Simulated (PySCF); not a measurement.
# IBr (SMILES BrI) at B3LYP/def2-TZVP (core potential)

What is the vertical singlet–triplet gap of IBr at B3LYP/def2-TZVP (core potential)? Input form: a Python script.

The calculation is run with PySCF 2.14.0.

2 further runs of the same task are left out: 2 set aside as unsound or not needed.

**The experiment to reproduce.**

From NIST CCCBDB, for the gas: dipole moment 0.74 D.

The results are compared with them further down.

### Step 1. The system as given

IBr has 2 atoms, charge 0, and is taken as a singlet. SMILES: `BrI`. The shape is that of a PBE0-D4/def2-TZVP optimisation.

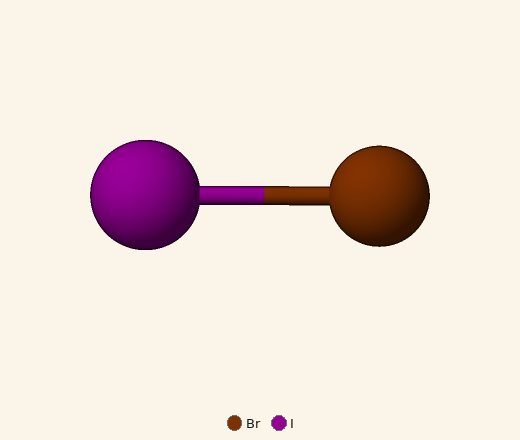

The structure, seen from a chosen angle (bromine brown, iodine purple).

### Step 2. The energy at B3LYP/def2-TZVP (core potential)

input.py

```python
from pyscf import gto, dft

molecule = gto.M(
    atom='Br 0.000000 -0.000000 -0.002890; I -0.000000 0.000000 2.460860',
    ecp={'I': 'def2-svp'},
    max_memory=1860,
    basis='def2-tzvp',
    spin=0,
    verbose=3,
)

mf = dft.RKS(molecule)
mf.xc = 'b3lyp'
mf.conv_tol = 1e-10
mf.grids.level = 5
mf.kernel()
if not mf.converged:
    mf = mf.newton().run(mf.mo_coeff, mf.mo_occ)

energy = mf.e_tot
print('Final energy', energy)
```

The run is started by

```sh
$ OMP_NUM_THREADS=1 python input.py
```

What it wrote:

```text
converged SCF energy = -2871.99405688981
Final energy -2871.994056889813
```

Run time: 16 s. Hardware: 1 thread of Arm Neoverse N1, shared host; peak memory 0.47 GiB.

### Step 3. The triplet, same level

input.py

```python
from pyscf import gto, dft

system = gto.M(
    atom='Br 0.000000 -0.000000 -0.002890; I -0.000000 0.000000 2.460860',
    max_memory=1860,
    charge=0,
    verbose=3,
    ecp={'I': 'def2-svp'},
    spin=2,
    basis='def2-tzvp',
)

mf = dft.UKS(system)
mf.xc = 'b3lyp'
mf.conv_tol = 1e-10
mf.grids.level = 5
mf.kernel()
if not mf.converged:
    mf = mf.newton().run(mf.mo_coeff, mf.mo_occ)

etot = mf.e_tot
print(f'total energy: {etot:.8f} hartree')
```

The run is started by

```sh
$ OMP_NUM_THREADS=1 python input.py
```

What it wrote:

```text
WARN: HOMO -0.628355619088151 >= LUMO -0.639917911465447

WARN: HOMO -0.133656327629997 >= LUMO -0.13345595875192

WARN: HOMO -0.161061248867896 >= LUMO -0.208110762712394

WARN: HOMO -0.180035463234306 >= LUMO -0.212038996737064

WARN: HOMO -0.201860024731805 >= LUMO -0.233577799828189

WARN: HOMO -0.200884874669002 >= LUMO -0.217581560538109

WARN: HOMO -0.199844746366777 >= LUMO -0.213525887464359

WARN: HOMO -0.199679896460651 >= LUMO -0.212089961079373

WARN: HOMO -0.199878925642117 >= LUMO -0.212191999653255

WARN: HOMO -0.199755466721758 >= LUMO -0.212081557001393

WARN: HOMO -0.199753855309978 >= LUMO -0.212061544280499

WARN: HOMO -0.199770344461809 >= LUMO -0.212078084031434

WARN: HOMO -0.199766310440816 >= LUMO -0.212076525672004

WARN: HOMO -0.199766542378993 >= LUMO -0.212076448273308

WARN: HOMO -0.199766589046919 >= LUMO -0.212076537804717

WARN: HOMO -0.199766584694698 >= LUMO -0.212076550280055

converged SCF energy = -2871.92140434092  <S^2> = 2.0043012  2S+1 = 3.0028661
total energy: -2871.92140434 hartree
```

Run time: 34 s. Hardware: 1 thread of Arm Neoverse N1, shared host; peak memory 0.48 GiB.

### Step 4. Outcome

At B3LYP/def2-TZVP (core potential):

| quantity | value |
| --- | --- |
| singlet: total energy | -2871.99406 Eh |
| singlet: dipole moment | 0.72 D |
| singlet: HOMO energy | -7.39 eV |
| singlet: LUMO energy | -3.77 eV |
| singlet: HOMO–LUMO gap | 3.62 eV |
| triplet: total energy | -2871.92140 Eh |
| triplet: dipole moment | 0.83 D |
| triplet: HOMO energy (highest over α and β) | -5.44 eV |
| triplet: ⟨S²⟩ | 2.004 |
| vertical energy of the triplet above the singlet | 1.977 eV |

**Reading.** At this shape the triplet lies 1.98 eV (191 kJ/mol) above the singlet. At B3LYP/def2-TZVP: The measured dipole moment is 0.74 D (NIST CCCBDB); the computed value is 0.02 D (2.7 %) too low.
